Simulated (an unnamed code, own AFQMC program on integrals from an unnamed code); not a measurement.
# CHO (doublet): quantum Monte Carlo beside coupled cluster as a free ligand, def2-TZVP

Aim: compute CHO (doublet) with auxiliary-field quantum Monte Carlo on the same integrals as coupled cluster, and set the energies side by side.

Computed with the unnamed code, Gaussian basis, and an in-house AFQMC program on its integrals; all values are calculated. Level: def2-TZVP, frozen cores.

Plan: PBE (unrestricted); r2SCAN (unrestricted); PBE0 (unrestricted); CCSD(T) on UHF; B3LYP (unrestricted); wB97M-V (unrestricted); B2PLYP (unrestricted); CCSDT(Q) on UHF; Phaseless AFQMC, CISD trial on UHF; Phaseless AFQMC, single-determinant trial on UHF; Free-projection AFQMC, CISD trial on UHF.

## 1. What is computed

The geometry is a PBE0/def2-SVP stationary point (not a proven minimum).

3 atoms, charge 0, spin multiplicity 2.

Atoms are counted from 1 here; the program's logs count them from 0.

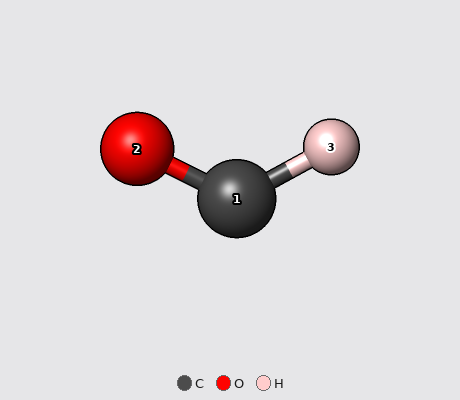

The geometry (carbon dark grey, oxygen red, hydrogen pink); atoms are numbered from 1 in the order of the file.

## 2. PBE (unrestricted)

in.yaml reads:

```yaml
crystal:
  periodic: [false, false, false]
  atoms:
    - {symbol: C, position_ang: [0.693498, -0.442039, 0.309028]}
    - {symbol: O, position_ang: [1.195982, -1.341599, -0.249805]}
    - {symbol: H, position_ang: [1.031280, -0.033192, 1.312538]}
basis:
  gaussian: {orbitals: def2-TZVP}
magnetization: {spin_polarized: true, initial_magnetization: 1}
hamiltonian: {xc: {name: PBE}}
output: {orbitals: {seedname: orbitals}}
```

The run is started by

```bash
dft run in.yaml --threads 1 --pin off --events-out ev --progress --plain --max-ram 5632MiB --backend cpu
```

Output:

```text
Functional definition: PBE
  name "PBE"
  cite "Perdew, Burke & Ernzerhof, Phys. Rev. Lett. 77, 3865 (1996) doi:10.1103/PhysRevLett.77.3865"
  parent pbe
  parameter kappa = 0.804
  parameter beta = 0.06672455060314922
  exchange = pbe_x(kappa = kappa, mu = beta*pi^2/3)
  correlation = pbe_c(beta = beta)
375 factors; their error is unknown
mean field evaluation 1: about -3093.2176 eV, gradient 2.8e1 eV
mean field evaluation 2: about -3083.2892 eV, gradient 5.8e1 eV
mean field evaluation 4: about -3095.9664 eV, gradient 1.9e0 eV
mean field evaluation 8: about -3095.9889 eV, gradient 2.3e-2 eV
mean field evaluation 16: about -3095.9817 eV, gradient 4.2e-5 eV
mean field -3095.98167306 eV, -113.7752279531 hartree, gradient 4.2e-5 eV, S^2 0.752305; 0 other end points of the search recorded, 0 dependent functions left out
reference -3095.98169923 eV, -113.7752289149 hartree; 8, 7 occupied and 60, 61 virtual orbitals, 375 factors
Total energy: -3095.98169923 eV, -113.7752289149 hartree
```

It took 0.58 s on 1 thread of AMD EPYC 7R13 (Zen 3), shared host.

From the report: ⟨S²⟩ of the determinant 0.752 (pure doublet: 0.75).

## 3. r2SCAN (unrestricted)

in.yaml: that of step 2 with these lines changed.

```diff
@@ -9,3 +9,2 @@
 magnetization: {spin_polarized: true, initial_magnetization: 1}
-hamiltonian: {xc: {name: PBE}}
-output: {orbitals: {seedname: orbitals}}
+hamiltonian: {xc: {name: r2SCAN}}
```

Same command.

Output:

```text
Functional definition: r2SCAN
  name "r2SCAN"
  cite "Furness, Kaplan, Ning, Perdew & Sun, J. Phys. Chem. Lett. 11, 8208 (2020) doi:10.1021/acs.jpclett.0c02405"
  cite "Furness, Kaplan, Ning, Perdew & Sun, J. Phys. Chem. Lett. 11, 9248 (2020) doi:10.1021/acs.jpclett.0c03077"
  parent r2scan
  parameter k0 = 0.174
  parameter k1 = 0.065
  parameter a1 = 4.9479
  exchange = r2scan_x(k0 = k0, k1 = k1, a1 = a1)
  correlation = r2scan_c
375 factors; their error is unknown
mean field evaluation 1: about -3095.4557 eV, gradient 2.6e1 eV
mean field evaluation 2: about -3088.3834 eV, gradient 5.1e1 eV
mean field evaluation 4: about -3097.7669 eV, gradient 1.4e0 eV
mean field evaluation 8: about -3097.7726 eV, gradient 3.6e-2 eV
mean field evaluation 16: about -3097.7726 eV, gradient 6.9e-5 eV
mean field -3097.77256359 eV, -113.8410419662 hartree, gradient 6.9e-5 eV, S^2 0.754573; 0 other end points of the search recorded, 0 dependent functions left out
reference -3097.77257168 eV, -113.8410422635 hartree; 8, 7 occupied and 60, 61 virtual orbitals, 375 factors
Total energy: -3097.77257168 eV, -113.8410422635 hartree
```

Wall time 1.1 s (1 thread of AMD EPYC 7R13 (Zen 3), shared host).

From the report: ⟨S²⟩ of the determinant 0.755 (pure doublet: 0.75).

## 4. PBE0 (unrestricted)

in.yaml: that of step 3 with these lines changed.

```diff
@@ -9,2 +9,3 @@
 magnetization: {spin_polarized: true, initial_magnetization: 1}
-hamiltonian: {xc: {name: r2SCAN}}
+hamiltonian: {xc: {name: PBE0}}
+output: {orbitals: {seedname: orbitals}}
```

Same command.

Output:

```text
Functional definition: PBE0
  name "PBE0"
  cite "Adamo & Barone, J. Chem. Phys. 110, 6158 (1999) doi:10.1063/1.478522"
  cite "Perdew, Burke & Ernzerhof, Phys. Rev. Lett. 77, 3865 (1996) doi:10.1103/PhysRevLett.77.3865"
  parent pbe
  parameter a = 0.25
  parameter kappa = 0.804
  parameter beta = 0.06672455060314922
  exchange = (1 - a)*pbe_x(kappa = kappa, mu = beta*pi^2/3) + a*exact_x
  correlation = pbe_c(beta = beta)
375 factors; their error is unknown
mean field evaluation 1: about -3093.9030 eV, gradient 2.4e1 eV
mean field evaluation 2: about -3089.6437 eV, gradient 4.2e1 eV
mean field evaluation 4: about -3095.8668 eV, gradient 9.3e-1 eV
mean field evaluation 8: about -3095.8792 eV, gradient 3.1e-2 eV
mean field evaluation 16: about -3095.8793 eV, gradient 7.9e-5 eV
mean field -3095.87926798 eV, -113.7714646361 hartree, gradient 7.9e-5 eV, S^2 0.754057; 0 other end points of the search recorded, 0 dependent functions left out
reference -3095.87928764 eV, -113.7714653585 hartree; 8, 7 occupied and 60, 61 virtual orbitals, 375 factors
Total energy: -3095.87928764 eV, -113.7714653585 hartree
```

It took 0.57 s on 1 thread of AMD EPYC 7R13 (Zen 3), shared host.

From the report: ⟨S²⟩ of the determinant 0.754 (pure doublet: 0.75).

## 5. CCSD(T) on UHF

in.yaml: that of step 4 with these lines changed.

```diff
@@ -9,3 +9,2 @@
 magnetization: {spin_polarized: true, initial_magnetization: 1}
-hamiltonian: {xc: {name: PBE0}}
-output: {orbitals: {seedname: orbitals}}
+correlation: {method: ccsd_t, electrons: outside_noble_gas, hamiltonian_folder: ham}
```

The run is started by

```bash
dft run in.yaml --threads 1 --pin off --events-out ev --progress --plain --max-ram 16896MiB --backend cuda --devices 0, --max-vram 18GiB
```

Output:

```text
Functional definition: HF
  name "HF"
  cite "Fock, Z. Phys. 61, 126 (1930) doi:10.1007/BF01340294"
  parent pbe
  exchange = exact_x
  correlation = 0
455 factors; integrals over basis functions are off by at most 1.1e-3 eV
mean field evaluation 1: about -3081.3035 eV, gradient 2.0e1 eV
mean field evaluation 2: about -3081.3058 eV, gradient 2.0e1 eV
mean field evaluation 4: about -3082.9304 eV, gradient 2.2e0 eV
mean field evaluation 8: about -3082.9876 eV, gradient 4.8e-2 eV
mean field evaluation 16: about -3082.9274 eV, gradient 2.2e0 eV
mean field evaluation 32: about -3080.3709 eV, gradient 1.5e0 eV
mean field -3082.98766050 eV, -113.2977067991 hartree, gradient 2.3e-6 eV, S^2 0.765454; 0 other end points of the search recorded, 0 dependent functions left out
2 core orbitals not correlated: weight in the atoms' cores, before any rotation towards them, 1.000 or more for the frozen orbitals, at most 0.000 for the correlated occupied ones
reference -3082.98766050 eV, -113.2977067991 hartree; 6, 5 occupied and 60, 61 virtual orbitals, 455 factors
second order -9.88301196 eV of doubles, -0.00000000 eV of singles
cycle   1  -9.67448208 eV  change    2.1e-1 eV  update   9.4e-2
cycle   2  -10.00570031 eV  change   -3.3e-1 eV  update   3.1e-2
cycle   3  -10.10152965 eV  change   -9.6e-2 eV  update   1.8e-2
cycle   4  -10.09222284 eV  change    9.3e-3 eV  update   5.5e-3
cycle   5  -10.09286387 eV  change   -6.4e-4 eV  update   2.8e-3
cycle   6  -10.09331321 eV  change   -4.5e-4 eV  update   1.1e-3
cycle   7  -10.09331455 eV  change   -1.3e-6 eV  update   4.4e-4
cycle   8  -10.09346411 eV  change   -1.5e-4 eV  update   1.6e-4
cycle   9  -10.09342675 eV  change    3.7e-5 eV  update   4.9e-5
cycle  10  -10.09340915 eV  change    1.8e-5 eV  update   1.7e-5
cycle  11  -10.09342329 eV  change   -1.4e-5 eV  update   6.8e-6
cycle  12  -10.09342083 eV  change    2.5e-6 eV  update   3.0e-6
perturbative correction -0.45148758 eV, -0.0165918626 hartree
Total energy: -3093.53256891 eV, -113.6852250357 hartree
```

Run time: 2.6 s. Hardware: 1 × NVIDIA H100 80GB HBM3 with 1 thread of AMD EPYC 7R13 (Zen 3), shared host.

From the report: ⟨S²⟩ of the determinant 0.765 (pure doublet: 0.75); correlation -10.5449 eV; T1 0.022; largest double amplitude 0.08.

This run also writes the integrals to the folder ham.

## 6. B3LYP (unrestricted)

in.yaml: that of step 5 with these lines changed.

```diff
@@ -9,2 +9,2 @@
 magnetization: {spin_polarized: true, initial_magnetization: 1}
-correlation: {method: ccsd_t, electrons: outside_noble_gas, hamiltonian_folder: ham}
+hamiltonian: {xc: {name: B3LYP}}
```

The run is started by

```bash
dft run in.yaml --threads 1 --pin off --events-out ev --progress --plain --max-ram 5632MiB --backend cpu
```

Output:

```text
Functional definition: B3LYP
  name "B3LYP"
  cite "Stephens, Devlin, Chabalowski & Frisch, J. Phys. Chem. 98, 11623 (1994) doi:10.1021/j100096a001"
  cite "Becke, Phys. Rev. A 38, 3098 (1988) doi:10.1103/PhysRevA.38.3098"
  cite "Lee, Yang & Parr, Phys. Rev. B 37, 785 (1988) doi:10.1103/PhysRevB.37.785"
  cite "Vosko, Wilk & Nusair, Can. J. Phys. 58, 1200 (1980) doi:10.1139/p80-159"
  parameter a0 = 0.2
  parameter ax = 0.72
  parameter ac = 0.81
  exchange = (1 - a0 - ax)*slater_x + ax*b88_x + a0*exact_x
  correlation = (1 - ac)*vwn_rpa_c + ac*lyp_c
375 factors; their error is unknown
mean field evaluation 1: about -3097.0982 eV, gradient 2.7e1 eV
mean field evaluation 2: about -3090.6412 eV, gradient 5.0e1 eV
mean field evaluation 4: about -3099.4753 eV, gradient 1.2e0 eV
mean field evaluation 8: about -3099.4873 eV, gradient 2.6e-2 eV
mean field evaluation 16: about -3099.4873 eV, gradient 4.5e-5 eV
mean field -3099.48730900 eV, -113.9040576979 hartree, gradient 4.5e-5 eV, S^2 0.753464; 0 other end points of the search recorded, 0 dependent functions left out
reference -3099.48748083 eV, -113.9040640123 hartree; 8, 7 occupied and 60, 61 virtual orbitals, 375 factors
Total energy: -3099.48748083 eV, -113.9040640123 hartree
```

Wall time 0.58 s (1 thread of AMD EPYC 7R13 (Zen 3), shared host).

From the report: ⟨S²⟩ of the determinant 0.753 (pure doublet: 0.75).

## 7. wB97M-V (unrestricted)

in.yaml: that of step 6 with these lines changed.

```diff
@@ -9,2 +9,3 @@
 magnetization: {spin_polarized: true, initial_magnetization: 1}
-hamiltonian: {xc: {name: B3LYP}}
+hamiltonian: {xc: {name: wB97M-V}}
+output: {orbitals: {seedname: orbitals}}
```

The command is unchanged.

Output:

```text
Functional definition: wB97M-V
  name "wB97M-V"
  cite "Mardirossian & Head-Gordon, J. Chem. Phys. 144, 214110 (2016) doi:10.1063/1.4952647"
  cite "Becke, J. Chem. Phys. 107, 8554 (1997) doi:10.1063/1.475007"
  cite "Vydrov & Van Voorhis, J. Chem. Phys. 133, 244103 (2010) doi:10.1063/1.3521275"
  # Of w^i u^j: cxij and so on, Table III.
  parameter omega = 0.3/bohr
  parameter cx = 0.15
  parameter cx01 = 1.007
  parameter cx10 = 0.259
  parameter css00 = 0.443
  parameter css04 = -1.437
  parameter css10 = -4.535
  parameter css20 = -3.390
  parameter css43 = 4.278
  parameter cos00 = 1.000
  parameter cos10 = 1.358
  parameter cos20 = 2.924
  parameter cos21 = -8.812
  parameter cos60 = -1.390
  parameter cos61 = 9.142
  parameter b = 6.0
  parameter c = 0.01
  gx(w, u) = 1 - cx + cx01*u + cx10*w
  gss(w, u) = css00 + css04*u^4 + css10*w + css20*w^2 + css43*w^4*u^3
  gos(w, u) = cos00 + cos10*w + (cos20 + cos21*u)*w^2 + (cos60 + cos61*u)*w^6
  exchange = spin_sum(e_x_unif_sr(omega)*gx(b97_w, b97_u_x)) + cx*exact_x_sr(omega) + exact_x_lr(omega)
  correlation = spin_sum(e_c_pw_mod_same_spin*gss(b97_w, b97_u_same))
      + integral(e_c_pw_mod_opposite_spin*gos(b97_w_opposite, b97_u_opposite)) + vv10(b, c)
375 factors; their error is unknown
87 factors; integrals over basis functions are off by at most 1.3e-5 eV
mean field evaluation 1: about -3096.4816 eV, gradient 2.4e1 eV
mean field evaluation 2: about -3094.8694 eV, gradient 3.3e1 eV
mean field evaluation 4: about -3098.3720 eV, gradient 7.1e-1 eV
mean field evaluation 8: about -3098.3794 eV, gradient 1.8e-1 eV
mean field evaluation 16: about -3098.3796 eV, gradient 9.1e-5 eV
mean field -3098.37960717 eV, -113.8633504065 hartree, gradient 3.5e-5 eV, S^2 0.752586; 0 other end points of the search recorded, 0 dependent functions left out
reference -3098.37963412 eV, -113.8633513966 hartree; 8, 7 occupied and 60, 61 virtual orbitals, 375 factors
Total energy: -3098.37963412 eV, -113.8633513966 hartree
```

Run time: 2.1 s. Hardware: 1 thread of AMD EPYC 7R13 (Zen 3), shared host.

From the report: ⟨S²⟩ of the determinant 0.753 (pure doublet: 0.75).

## 8. B2PLYP (unrestricted)

in.yaml: that of step 7 with these lines changed.

```diff
@@ -9,3 +9,3 @@
 magnetization: {spin_polarized: true, initial_magnetization: 1}
-hamiltonian: {xc: {name: wB97M-V}}
-output: {orbitals: {seedname: orbitals}}
+hamiltonian: {xc: {name: B2PLYP}}
+correlation: {electrons: outside_noble_gas}
```

Launched as before.

Output:

```text
Functional definition: B2PLYP
  name "B2PLYP"
  cite "Grimme, J. Chem. Phys. 124, 034108 (2006) doi:10.1063/1.2148954"
  cite "Becke, Phys. Rev. A 38, 3098 (1988) doi:10.1103/PhysRevA.38.3098"
  cite "Lee, Yang & Parr, Phys. Rev. B 37, 785 (1988) doi:10.1103/PhysRevB.37.785"
  parameter a = 0.53
  parameter c = 0.27
  exchange = (1 - a)*b88_x + a*exact_x
  correlation = (1 - c)*lyp_c + c*(mp2_os + mp2_ss)
455 factors; integrals over basis functions are off by at most 1.1e-3 eV
mean field evaluation 1: about -3092.1947 eV, gradient 2.2e1 eV
mean field evaluation 2: about -3092.1960 eV, gradient 2.2e1 eV
mean field evaluation 4: about -3093.8757 eV, gradient 3.4e0 eV
mean field evaluation 8: about -3093.9288 eV, gradient 1.1e-1 eV
mean field evaluation 16: about -3093.9294 eV, gradient 1.2e-4 eV
mean field -3093.92936081 eV, -113.6998068692 hartree, gradient 2.6e-6 eV, S^2 0.757160; 0 other end points of the search recorded, 0 dependent functions left out
2 core orbitals not correlated: weight in the atoms' cores, before any rotation towards them, 1.000 or more for the frozen orbitals, at most 0.000 for the correlated occupied ones
reference -3093.92946910 eV, -113.6998108487 hartree; 6, 5 occupied and 60, 61 virtual orbitals, 455 factors
second order -12.22166722 eV of doubles, -0.00000000 eV of singles
Total energy: -3097.22931925 eV, -113.8210781049 hartree
```

It took 0.87 s on 1 thread of AMD EPYC 7R13 (Zen 3), shared host.

From the report: ⟨S²⟩ of the determinant 0.757 (pure doublet: 0.75).

(Part 1 of 2 ends here.)
